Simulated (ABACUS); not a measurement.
# Band-structure run of Pt (part 1 of 2)

- system: Pt (Fm-3m, 1 atom in the cell)
- method: Kohn-Sham DFT of a periodic cell, SCAN, SG15 ONCV 1.2 PBE, no spin polarisation (ABACUS 3.10.1)

The structure derives from an entry of the Crystallography Open Database.

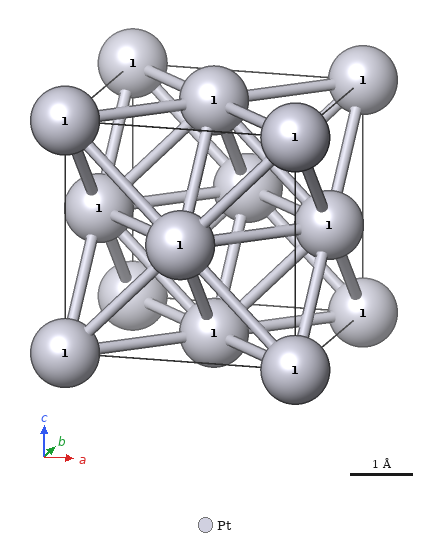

*The structure as given in the input (ball-and-stick view of the cell 4 times as large as that of the calculation, set on its symmetry axes, seen slightly off an axis; atoms are numbered from 1 in the order of the input).*

Near neighbours in the crystal (not all of them lie inside the picture): Pt has 12 Pt at 2.77 Å.

Input
```python
"""ABACUS run from a structure file: ASE reads it, the script writes STRU, KPT and INPUT."""
import re
import subprocess
from ase.io import read
from ase.units import Bohr

atoms = read("Pt.xyz")
atoms = atoms[(-atoms.numbers).argsort(kind="stable")]  # ABACUS lists atoms element by element
pseudo = {'Pt': 'Pt_ONCV_PBE-1.2.upf'}
orbital = {}
magmoms = None
kmesh = [8, 8, 8]
params = {
    'suffix': 'Pt',
    'calculation': 'scf',
    'basis_type': 'pw',
    'pseudo_dir': './',
    'symmetry': 1,
    'dft_functional': 'scan',
    'ecutwfc': 97,
    'pseudo_rcut': 10,
    'nspin': 1,
    'nbands': 19,
    'ks_solver': 'dav',
    'smearing_method': 'fd',
    'smearing_sigma': 0.00367493,
    'scf_thr': 1e-08,
    'scf_nmax': 100,
    'mixing_type': 'broyden',
    'mixing_beta': 0.7,
    'cal_force': 1,
    'cal_stress': 1,
    'mixing_tau': 1,
    'out_chg': 1,
    'kpar': 4,
}

symbols = atoms.get_chemical_symbols()
elements = list(dict.fromkeys(symbols))
lines = ["ATOMIC_SPECIES"] + [f"{e} {atoms.get_masses()[symbols.index(e)]:.4f} {pseudo[e]}" for e in elements]
if orbital:
    lines += ["", "NUMERICAL_ORBITAL"] + [orbital[e] for e in elements]
lines += ["", "LATTICE_CONSTANT", f"{1 / Bohr:.10f}", "", "LATTICE_VECTORS"]
lines += [" ".join(f"{x:.10f}" for x in v) for v in atoms.cell]
lines += ["", "ATOMIC_POSITIONS", "Direct"]
for e in elements:
    lines += ["", e, "0.0", str(symbols.count(e))]
    for i, p in enumerate(atoms.get_scaled_positions(wrap=False)):
        if symbols[i] == e:
            mag = "" if magmoms is None else " mag " + " ".join(str(x) for x in (magmoms[i] if isinstance(magmoms[i], list) else [magmoms[i]]))
            lines.append(" ".join(f"{x:.10f}" for x in p) + " 1 1 1" + mag)
open("STRU", "w").write("\n".join(lines) + "\n")
open("KPT", "w").write("K_POINTS\n0\nGamma\n%d %d %d 0 0 0\n" % tuple(kmesh))
open("INPUT", "w").write("INPUT_PARAMETERS\n" + "".join(f"{k:<20s}{v}\n" for k, v in params.items()))

done = subprocess.run(['mpirun', '-np', '4', 'abacus'])
if done.returncode:
    raise SystemExit(done.returncode)
log = open("OUT.Pt/running_scf.log").read()
print("final energy (eV):", re.findall(r"FINAL_ETOT_IS (\S+)", log))
```

File Pt.xyz
```
1
Lattice="0.0000000000 1.9609000000 1.9609000000 1.9609000000 0.0000000000 1.9609000000 1.9609000000 1.9609000000 0.0000000000" Properties=species:S:1:pos:R:3 pbc="T T T"
Pt     0.0000000000      0.0000000000      0.0000000000
```

File INPUT
```
INPUT_PARAMETERS
suffix              Pt
calculation         scf
basis_type          pw
pseudo_dir          ./
symmetry            1
dft_functional      scan
ecutwfc             97
pseudo_rcut         10
nspin               1
nbands              19
ks_solver           dav
smearing_method     fd
smearing_sigma      0.00367493
scf_thr             1e-08
scf_nmax            100
mixing_type         broyden
mixing_beta         0.7
cal_force           1
cal_stress          1
mixing_tau          1
out_chg             1
kpar                4
```

File STRU
```
ATOMIC_SPECIES
Pt 195.0840 Pt_ONCV_PBE-1.2.upf

LATTICE_CONSTANT
1.8897261258

LATTICE_VECTORS
0.0000000000 1.9609000000 1.9609000000
1.9609000000 0.0000000000 1.9609000000
1.9609000000 1.9609000000 0.0000000000

ATOMIC_POSITIONS
Direct

Pt
0.0
1
0.0000000000 0.0000000000 -0.0000000000 1 1 1
```

File KPT
```
K_POINTS
0
Gamma
8 8 8 0 0 0
```

Command:
```bash
OMP_NUM_THREADS=1 python run_abacus.py > log
```

The program's output
```
ABACUS v3.10.1

               Atomic-orbital Based Ab-initio Computation at UStc

 ------------------------------------------------------------------------------------

 READING GENERAL INFORMATION
                           global_out_dir = OUT.Pt/
                           global_in_card = INPUT
                               pseudo_dir = ./
                              orbital_dir =
                                    DSIZE = 4
                                    GSIZE = 1

 READING UNITCELL INFORMATION
                                    ntype = 1
                  lattice constant (Bohr) = 1.88973
              lattice constant (Angstrom) = 1

 READING ATOM TYPE 1
                               atom label = Pt
                      L=0, number of zeta = 1
                      L=1, number of zeta = 1
                      L=2, number of zeta = 1
             number of atom for this type = 1

                        TOTAL ATOM NUMBER = 1
DIRECT COORDINATES
    atom                   x                   y                   z     mag                  vx                  vy                  vz
taud_Pt1            0.0000000000        0.0000000000        0.0000000000  0.0000        0.0000000000        0.0000000000        0.0000000000

                          Volume (Bohr^3) = 101.764
                             Volume (A^3) = 15.0798

 Lattice vectors: (Cartesian coordinate: in unit of a_0)
                   +0             +1.9609             +1.9609
              +1.9609                  +0             +1.9609
              +1.9609             +1.9609                  +0
 Reciprocal vectors: (Cartesian coordinate: in unit of 2 pi/a_0)
            -0.254985           +0.254985           +0.254985
            +0.254985           -0.254985           +0.254985
            +0.254985           +0.254985           -0.254985
 The esolver type has been set to : ksdft_pw

                PAO radial cut off (Bohr) = 10

 Read in pseudopotential file is Pt_ONCV_PBE-1.2.upf
                     pseudopotential type = NC
          exchange-correlation functional = PBE
                 nonlocal core correction = 0
                        valence electrons = 18
                                     lmax = 3
                           number of zeta = 0
                     number of projectors = 8
                           L of projector = 0
                           L of projector = 0
                           L of projector = 1
                           L of projector = 1
                           L of projector = 2
                           L of projector = 2
                           L of projector = 3
                           L of projector = 3
 XC functional updated to : scan
          exchange-correlation functional = SCAN
     initial pseudo atomic orbital number = 0

 SETUP THE ELECTRONS NUMBER
            electron number of element Pt = 18
      total electron number of element Pt = 18
            AUTOSET number of electrons:  = 18
                           occupied bands = 9
                                   NBANDS = 19
                                   NLOCAL = 9

%%%%%%%%%%%%%%%%%%%%%%%%%%%%%%%%%%%%%%%%%%%%%%%%%%%%%%%%%%%%%%%%%%%%%%%%%%%%%%%%%%%%%%%%%%%%%%%%%%%%%%%%%%
 Warning: the number of valence electrons in pseudopotential > 10 for Pt: [Xe] 4f14 5d9 6s1
 Pseudopotentials with additional electrons can yield (more) accurate outcomes, but may be less efficient.
 If you're confident that your chosen pseudopotential is appropriate, you can safely ignore this warning.
%%%%%%%%%%%%%%%%%%%%%%%%%%%%%%%%%%%%%%%%%%%%%%%%%%%%%%%%%%%%%%%%%%%%%%%%%%%%%%%%%%%%%%%%%%%%%%%%%%%%%%%%%%

 SETUP THE PLANE WAVE BASIS
 energy cutoff for charge/potential (unit:Ry) = 388
            fft grid for charge/potential = [ 36, 36, 36 ]
                        fft grid division = [ 1, 1, 1 ]
        big fft grid for charge/potential = [ 36, 36, 36 ]
                                     nbxx = 46656
                                     nrxx = 46656

 SETUP PLANE WAVES FOR CHARGE/POTENTIAL
                    number of plane waves = 13323
                         number of sticks = 745

 PARALLEL PW FOR CHARGE/POTENTIAL
     PROC   COLUMNS(POT)             PW
        1            745          13323
 --------------- sum -------------------
        1            745          13323
                            number of |g| = 182
                                  max |g| = 35.0443
                                  min |g| = 0

----------- Double Check Mixing Parameters Begin ------------
mixing_type: broyden
mixing_beta: 0.7
mixing_gg0: 1
mixing_gg0_min: 0.1
mixing_ndim: 8
----------- Double Check Mixing Parameters End ------------

 LATTICE VECTORS: (CARTESIAN COORDINATE: IN UNIT OF A0)
                   +0             +1.9609             +1.9609
              +1.9609                  +0             +1.9609
              +1.9609             +1.9609                  +0
                       right hand lattice = 1
                                   NORM_A = 2.77313
                                   NORM_B = 2.77313
                                   NORM_C = 2.77313
                           ALPHA (DEGREE) = 60
                           BETA  (DEGREE) = 60
                           GAMMA (DEGREE) = 60

 The lattice vectors have been changed (STRU_SIMPLE.cif)

(for optimal symmetric configuration:)
                             BRAVAIS TYPE = 3
                     BRAVAIS LATTICE NAME = 03. Cubic F (face-centered)
                                    ibrav = 3
                                    IBRAV = 3
                                  BRAVAIS = FACE CENTERED CUBIC
                       LATTICE CONSTANT A = 3.9218
Original cell was already a primitive cell.
                        ROTATION MATRICES = 48
              PURE POINT GROUP OPERATIONS = 48
                   SPACE GROUP OPERATIONS = 48
                              POINT GROUP = O_h
               POINT GROUP IN SPACE GROUP = O_h

 SETUP K-POINTS
                                    nspin = 1
                   Input type of k points = Monkhorst-Pack(Gamma)
                                   nkstot = 512
                       right hand lattice = 1
(for reciprocal lattice: )
                             BRAVAIS TYPE = 2
                     BRAVAIS LATTICE NAME = 02. Cubic I (body-centered)
                                    ibrav = 2
                       right hand lattice = 1
(for k-lattice: )
                             BRAVAIS TYPE = 2
                     BRAVAIS LATTICE NAME = 02. Cubic I (body-centered)
                                    ibrav = 2
                       right hand lattice = 1
                        ROTATION MATRICES = 48
                               nkstot_ibz = 29
K-POINTS REDUCTION ACCORDING TO SYMMETRY
     IBZ    DIRECT_X    DIRECT_Y    DIRECT_Z  WEIGHT  ibz2bz
       1  0.00000000  0.00000000  0.00000000  0.0020       0
       2  0.12500000  0.12500000  0.12500000  0.0156       1
       3  0.25000000  0.25000000  0.25000000  0.0156       2
       4  0.37500000  0.37500000  0.37500000  0.0156       3
       5  0.50000000  0.50000000  0.50000000  0.0078       4
       6  0.12500000  0.12500000  0.00000000  0.0117       9
       7  0.25000000  0.25000000  0.12500000  0.0469      10
       8  0.37500000  0.37500000  0.25000000  0.0469      11
       9  0.50000000  0.50000000  0.37500000  0.0469      12
      10  0.50000000  0.37500000  0.37500000  0.0469      13
      11  0.37500000  0.25000000  0.25000000  0.0469      14
      12  0.12500000  0.12500000  0.25000000  0.0234      15
      13  0.25000000  0.25000000  0.00000000  0.0117      18
      14  0.37500000  0.37500000  0.12500000  0.0469      19
      15  0.50000000  0.50000000  0.25000000  0.0469      20
      16 -0.37500000  0.37500000  0.37500000  0.0469      21
      17  0.50000000  0.25000000  0.25000000  0.0234      22
      18  0.37500000  0.37500000  0.00000000  0.0117      27
      19  0.50000000  0.50000000  0.12500000  0.0469      28
      20 -0.25000000  0.37500000  0.37500000  0.0234      29
      21  0.50000000  0.50000000  0.00000000  0.0059      36
      22  0.37500000  0.25000000  0.12500000  0.0469      83
      23  0.50000000  0.37500000  0.25000000  0.0938      84
      24  0.50000000  0.37500000 -0.37500000  0.0469      85
      25  0.50000000  0.37500000  0.12500000  0.0469      92
      26  0.50000000  0.37500000 -0.25000000  0.0938      93
      27 -0.37500000  0.37500000  0.25000000  0.0469      94
      28 -0.12500000  0.50000000  0.37500000  0.0234     101
      29  0.50000000  0.25000000 -0.25000000  0.0117     166

                               nkstot now = 29
[... K-POINTS DIRECT COORDINATES: 29 rows ...]

           k-point number in this process = 8
       minimum distributed K point number = 7
[... stars of the k points ...]

[... K-POINTS CARTESIAN COORDINATES: 8 rows ...]

[... K-POINTS DIRECT COORDINATES: 8 rows ...]

 SETUP PLANE WAVES FOR WAVE FUNCTIONS
     energy cutoff for wavefunc (unit:Ry) = 97
              fft grid for wave functions = [ 36, 36, 36 ]
                    number of plane waves = 2085
                         number of sticks = 211

 PARALLEL PW FOR WAVE FUNCTIONS
     PROC   COLUMNS(POT)             PW
        1            211           2085
 --------------- sum -------------------
        1            211           2085

 SETUP NONLOCAL PSEUDOPOTENTIALS IN PLANE WAVE BASIS
 Pt non-local projectors:
 projector 1 L=0
 projector 2 L=0
 projector 3 L=1
 projector 4 L=1
 projector 5 L=2
 projector 6 L=2
 projector 7 L=3
 projector 8 L=3
      TOTAL NUMBER OF NONLOCAL PROJECTORS = 32

 Init Non-Local PseudoPotential table :
 Init Non-Local-Pseudopotential done.

                                     npwx = 1676

 -------------------------------------------
 SELF-CONSISTENT
 -------------------------------------------
                                 init_chg = atomic

 PW ALGORITHM --------------- ION=   1  ELEC=   1--------------------------------
 Notice: Threshold on eigenvalues was too large.
 hsover_error=0.18 > DRHO=0.0108736
 Origin diag ethr = 0.01
 New diag ethr = 6.0409e-05

 Density error is 0.00697960340371
                          Error Threshold = 6.04090130534e-05
----------------------------------------------------------
     Energy           Rydberg                 eV
----------------------------------------------------------
 E_KohnSham     -242.5237451779      -3299.7048347195
 E_Harris       -242.8497603976      -3304.1404993427
 E_Fermi        1.7115066378         23.2862424395
----------------------------------------------------------

 PW ALGORITHM --------------- ION=   1  ELEC=   2--------------------------------

 Density error is 0.00168595460949
                          Error Threshold = 3.87755744651e-05
----------------------------------------------------------
     Energy           Rydberg                 eV
```
